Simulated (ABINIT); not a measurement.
# Beyond one shot: LiBH4 (F-43m), part 3 of 3

How far does self-consistency move the gap of LiBH4 (F-43m)?

ABINIT 10.8.3; PBEsol and many-body steps on it, plane waves. Known limits of the many-body steps: not at the basis limit; coarse k mesh.

So far. Step 11 (QSGW, cycle 3): Against the cycle before, the gap moves by +0.071 eV.

### 14. QSGW, cycle 4

This step: QSGW on PBEsol, plane waves, norm-conserving pseudopotentials.

File run.abi:

```
acell 3*1.0 Angstrom
rprim 
  0.000000000000 2.855319000000 2.855319000000
  2.855319000000 0.000000000000 2.855319000000
  2.855319000000 2.855319000000 -0.000000000000
ntypat 3
znucl 3 5 1
natom 6
typat 1 2 3 3 3 3
xred 
  0.000000000000 0.000000000000 0.000000000000
  0.500000000000 0.500000000000 0.500000000000
  0.376786667500 0.376786667500 0.376786667500
  0.869639997500 0.376786667500 0.376786667500
  0.376786667500 0.376786667500 0.869639997500
  0.376786667500 0.869639997500 0.376786667500
pp_dirpath "pseudos"
pseudos "Li.upf, B.upf, H.upf"
ecut 34
ngkpt 4 4 4
nshiftk 1
shiftk 0 0 0
kptopt 1
chksymbreak 0
istwfk *1
occopt 1
irdwfk 1
optdriver 4
nband 40
gwcalctyp 28
ecutsigx 34
symsigma 0
nkptgw 8
kptgw 
  0.0000000000 0.0000000000 0.0000000000
  0.2500000000 0.0000000000 0.0000000000
  0.5000000000 0.0000000000 0.0000000000
  0.2500000000 0.2500000000 0.0000000000
  0.5000000000 0.2500000000 0.0000000000
  -0.2500000000 0.2500000000 0.0000000000
  0.5000000000 0.5000000000 0.0000000000
  -0.2500000000 0.5000000000 0.2500000000
bdgw 
  1 13
  1 13
  1 13
  1 13
  1 13
  1 13
  1 13
  1 13
ecuteps 4
irdscr 1
ppmodel 1
irdqps 1
indata_prefix "in"
outdata_prefix "out"
tmpdata_prefix "tmp"
```

On the command line:

```console
OMP_NUM_THREADS=1 mpirun -n 4 abinit run.abi > log
```

Numbers of over 12 decimals in the logs are rounded to 6 here.

What it wrote:

```text
.Version 10.8.3 of ABINIT. v10.8.2 released Aug 2026.

 Symmetries : space group F-4 3 m (#216); Bravais cF (face-center cubic)
[... echo of the input left out ...]
== DATASET  1 ==================================================================
-   mpi_nproc: 4, omp_nthreads: 1 (-1 if OMP is not activated)

--- !DatasetInfo
iteration_state: {dtset: 1, }
dimensions: {natom: 6, nkpt: 8, mband: 40, nsppol: 1, nspinor: 1, nspden: 1, mpw: 2996, }
cutoff_energies: {ecut:  34.0, pawecutdg:  -1.0, }
[...]
.  kptgw no:  3; Maximum DeltaE = (  -0.031  -0.003) for band index:  2
[...]
.  kptgw no:  7; Maximum DeltaE = (  -0.036  -0.004) for band index:  2
.  kptgw no:  8; Maximum DeltaE = (  -0.031   0.001) for band index:  2

== END DATASET(S) ==============================================================
================================================================================

 -outvars: echo values of variables after computation  --------
           etotal      0.0000000000E+00
            nband          40
             nkpt           8
          spgroup         216
 [... the other variables as echoed above ...]

 Calculation completed.
```

Run time: 36 s. Hardware: 4 MPI ranks of Arm Neoverse V2, shared host; peak memory 1.1 GiB; 2.4 min of CPU time.

Numbers from this step:

- quasiparticle gap on the mesh: 9.512 eV
- gap of the density functional on the mesh: 5.992 eV
- k of the valence top: 0, 0, 0
- k of the conduction bottom: 0.5, 0.5, 0
- least direct quasiparticle gap on the computed points: 9.921 eV

Against the cycle before, the gap moves by +0.031 eV.

### 15. Screening, 4×4×4 mesh, 40 bands, screening to 108.8 eV

This step: RPA screening on PBEsol, plane waves, norm-conserving pseudopotentials.

File run.abi:

```
acell 3*1.0 Angstrom
rprim 
  0.000000000000 2.855319000000 2.855319000000
  2.855319000000 0.000000000000 2.855319000000
  2.855319000000 2.855319000000 -0.000000000000
ntypat 3
znucl 3 5 1
natom 6
typat 1 2 3 3 3 3
xred 
  0.000000000000 0.000000000000 0.000000000000
  0.500000000000 0.500000000000 0.500000000000
  0.376786667500 0.376786667500 0.376786667500
  0.869639997500 0.376786667500 0.376786667500
  0.376786667500 0.376786667500 0.869639997500
  0.376786667500 0.869639997500 0.376786667500
pp_dirpath "pseudos"
pseudos "Li.upf, B.upf, H.upf"
ecut 34
ngkpt 4 4 4
nshiftk 1
shiftk 0 0 0
kptopt 1
chksymbreak 0
istwfk *1
occopt 1
irdwfk 1
optdriver 3
nband 40
ecuteps 4
inclvkb 2
awtr 1
symchi 1
gwcalctyp 28
mbpt_sciss 3.656 eV
nqptdm 1
qptdm 
  0 0 0
indata_prefix "in"
outdata_prefix "out"
tmpdata_prefix "tmp"
```

What it wrote:

```text
.Version 10.8.3 of ABINIT. v10.8.2 released Aug 2026.

 Symmetries : space group F-4 3 m (#216); Bravais cF (face-center cubic)
[... echo of the input left out ...]
== DATASET  1 ==================================================================
-   mpi_nproc: 4, omp_nthreads: 1 (-1 if OMP is not activated)

--- !DatasetInfo
iteration_state: {dtset: 1, }
dimensions: {natom: 6, nkpt: 8, mband: 40, nsppol: 1, nspinor: 1, nspden: 1, mpw: 2996, }
cutoff_energies: {ecut:  34.0, pawecutdg:  -1.0, }
[...]
[... chi0 elements left out ...]
 For q-point:  0.000010 0.000020 0.000030
  dielectric constant =   2.3840
  dielectric constant without local fields =   2.6015

  Average fulfillment of the sum rule on Im[epsilon] for q-point    1 :     72.43  [%]
[... wings left out ...]
== END DATASET(S) ==============================================================
================================================================================

 -outvars: echo values of variables after computation  --------
           etotal      0.0000000000E+00
            nband          40
             nkpt           8
          spgroup         216
 [... the other variables as echoed above ...]

 Calculation completed.
```

The job ended after 2.4 s (4 MPI ranks; peak memory 0.12 GiB; 9.4 s of CPU time).

This step gave:

```
ε∞ with local fields, on this mesh, along the program's q direction : 2.384
the same without local fields                                       : 2.602
plasma frequency                                                    : 17.21 eV
plane waves in the screening matrix                                 : 113
```

This screening uses the functional's bands under a rigid shift, the mean opening of the cycle before.

### 16. Screening, 4×4×4 mesh, 40 bands, screening to 108.8 eV

This step: RPA screening on PBEsol from quasiparticle energies and orbitals, plane waves, norm-conserving pseudopotentials.

run.abi: that of step 15 with these lines changed.

```diff
@@ -33,7 +33,13 @@
 symchi 1
+irdqps 1
 gwcalctyp 28
-mbpt_sciss 3.656 eV
-nqptdm 1
+nqptdm 7
 qptdm 
-  0 0 0
+  0.2500000000 0.0000000000 0.0000000000
+  0.5000000000 0.0000000000 0.0000000000
+  0.2500000000 0.2500000000 0.0000000000
+  0.5000000000 0.2500000000 0.0000000000
+  -0.2500000000 0.2500000000 0.0000000000
+  0.5000000000 0.5000000000 0.0000000000
+  -0.2500000000 0.5000000000 0.2500000000
 indata_prefix "in"
```

File mrgscr.stdin:

```
2
merged
q0_SCR
out_SCR
1
```

On the command line:

```console
OMP_NUM_THREADS=1 mpirun -n 4 abinit run.abi > log; mrgscr < mrgscr.stdin
```

What it wrote:

```text
.Version 10.8.3 of ABINIT. v10.8.2 released Aug 2026.

 Symmetries : space group F-4 3 m (#216); Bravais cF (face-center cubic)
[... echo of the input left out ...]
== DATASET  1 ==================================================================
-   mpi_nproc: 4, omp_nthreads: 1 (-1 if OMP is not activated)

--- !DatasetInfo
iteration_state: {dtset: 1, }
dimensions: {natom: 6, nkpt: 8, mband: 40, nsppol: 1, nspinor: 1, nspden: 1, mpw: 2996, }
cutoff_energies: {ecut:  34.0, pawecutdg:  -1.0, }
[...]
q-point number  1        q = ( 0.250000, 0.000000, 0.000000) [r.l.u.]
--------------------------------------------------------------------------------
[... chi0 elements left out ...]
  Average fulfillment of the sum rule on Im[epsilon] for q-point    2 :     98.91  [%]

--------------------------------------------------------------------------------
  q-point number  2        q = ( 0.500000, 0.000000, 0.000000) [r.l.u.]
--------------------------------------------------------------------------------
[... chi0 elements left out ...]
  Average fulfillment of the sum rule on Im[epsilon] for q-point    3 :     87.46  [%]

 [... 5 further q-points ...]
```

Run time: 4 s. Hardware: 4 MPI ranks; peak memory 0.43 GiB; 16 s of CPU time.

This step gave:

```
plasma frequency                    : 17.21 eV
plane waves in the screening matrix : 113
```

This screening reads the quasiparticle levels of the cycle before.

### 17. QSGW, cycle 5

This step: QSGW on PBEsol, plane waves, norm-conserving pseudopotentials.

run.abi: that of step 16 with these lines changed.

```diff
@@ -27,12 +27,10 @@
 irdwfk 1
-optdriver 3
+optdriver 4
 nband 40
-ecuteps 4
-inclvkb 2
-awtr 1
-symchi 1
-irdqps 1
 gwcalctyp 28
-nqptdm 7
-qptdm 
+ecutsigx 34
+symsigma 0
+nkptgw 8
+kptgw 
+  0.0000000000 0.0000000000 0.0000000000
   0.2500000000 0.0000000000 0.0000000000
@@ -44,2 +42,15 @@
   -0.2500000000 0.5000000000 0.2500000000
+bdgw 
+  1 13
+  1 13
+  1 13
+  1 13
+  1 13
+  1 13
+  1 13
+  1 13
+ecuteps 4
+irdscr 1
+ppmodel 1
+irdqps 1
 indata_prefix "in"
```

On the command line:

```console
OMP_NUM_THREADS=1 mpirun -n 4 abinit run.abi > log
```

What it wrote:

```text
.Version 10.8.3 of ABINIT. v10.8.2 released Aug 2026.

 Symmetries : space group F-4 3 m (#216); Bravais cF (face-center cubic)
[... echo of the input left out ...]
== DATASET  1 ==================================================================
-   mpi_nproc: 4, omp_nthreads: 1 (-1 if OMP is not activated)

--- !DatasetInfo
iteration_state: {dtset: 1, }
dimensions: {natom: 6, nkpt: 8, mband: 40, nsppol: 1, nspinor: 1, nspden: 1, mpw: 2996, }
cutoff_energies: {ecut:  34.0, pawecutdg:  -1.0, }
[...]
.  kptgw no:  3; Maximum DeltaE = (  -0.015   0.001) for band index:  1
[...]
.  kptgw no:  7; Maximum DeltaE = (   0.035   0.004) for band index: 13
.  kptgw no:  8; Maximum DeltaE = (   0.016  -0.001) for band index: 12

== END DATASET(S) ==============================================================
================================================================================

 -outvars: echo values of variables after computation  --------
           etotal      0.0000000000E+00
            nband          40
             nkpt           8
          spgroup         216
 [... the other variables as echoed above ...]

 Calculation completed.
```

Run time: 35 s. Hardware: 4 MPI ranks; peak memory 1.1 GiB.

This step gave:

```yaml
quasiparticle_gap_on_the_mesh: 9.512 eV
gap_of_the_density_functional_on_the_mesh: 5.992 eV
k_of_the_valence_top: 0, 0, 0
k_of_the_conduction_bottom: 0.5, 0.5, 0
least_direct_quasiparticle_gap_on_the_computed_points: 9.922 eV
```

Against the cycle before, the gap moves by +0.000 eV.

### 18. Side by side

Times are wall times on 4 MPI ranks of Arm Neoverse V2, shared host, good to a factor of about two. A run's time includes the screening step that it read.

```
          run   mesh  bands  screening cutoff (eV)  DFT gap (eV)  gap on the mesh (eV)  direct (eV)  ε∞ used   time
         G0W0  4×4×4     40                  108.8         5.992                 8.386        8.727     2.90  7.6 s
QSGW, cycle 1  4×4×4     40                  108.8         5.992                 8.845        9.252     2.90   39 s
QSGW, cycle 2  4×4×4     40                  108.8         5.992                 9.410        9.804     2.46   42 s
QSGW, cycle 3  4×4×4     40                  108.8         5.992                 9.481        9.894     2.40   41 s
QSGW, cycle 4  4×4×4     40                  108.8         5.992                 9.512        9.921     2.39   42 s
QSGW, cycle 5  4×4×4     40                  108.8         5.992                 9.512        9.922     2.38   42 s
```

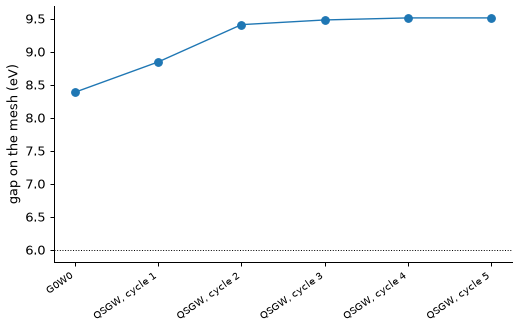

The gap through the cycles; the dotted line is the starting gap.

### 19. Summary of results

```json
{
  "G0W0": "8.386 eV",
  "QSGW, cycle 1": "8.845 eV",
  "QSGW, cycle 2": "9.410 eV",
  "QSGW, cycle 3": "9.481 eV",
  "QSGW, cycle 4": "9.512 eV",
  "QSGW, cycle 5": "9.512 eV",
  "known limits": "not at the basis limit; coarse k mesh"
}
```

In words: Only the bands that the input lists are updated; the others, empty or deep, keep the functional's energies or take a rigid shift. QSGW ends at 9.51 eV, +1.13 eV from G0W0, after 5 cycles that took 3.4 min beside the first screening; the last moved the gap by 0.000 eV. Bands and cutoff are finite, so the gap is not at the basis limit. The miss can reach some tenths of an eV and take either sign; the mesh is an error of its own. The 4×4×4 mesh is coarse for this cell, which bears on the long-range parts of exchange and screening. In the updated screening the q = 0 part is built from Kohn-Sham bands under a rigid shift, the other q from the quasiparticle levels.

[Paths, hosts, dates, memory and timing lines, banners, echoed tables and standing remarks are left out of the program output.]

[Logs are printed without paths, hosts, clocks, repeated set-up lines and the standing remarks that a program may print on its own settings, such as how far it seeks lower states.]

[Runs of the session that timed out or met a known fault of the program may be left out.]

[Hosts, paths, dates, database ids (printed as entryN), source tags and the programs' standing remarks are cut or masked in the printed files.]

[G0W0 gaps are taken among the corrected bands and points alone; a level outside them can change the order at an edge.]

[Where the unnamed code stands beside ABINIT at settings called matched, ABINIT's density can come from a denser mesh and the files from another edition; pairs whose starting gaps differed by over 0.03 eV were left out, so agreement reads better than it is.]
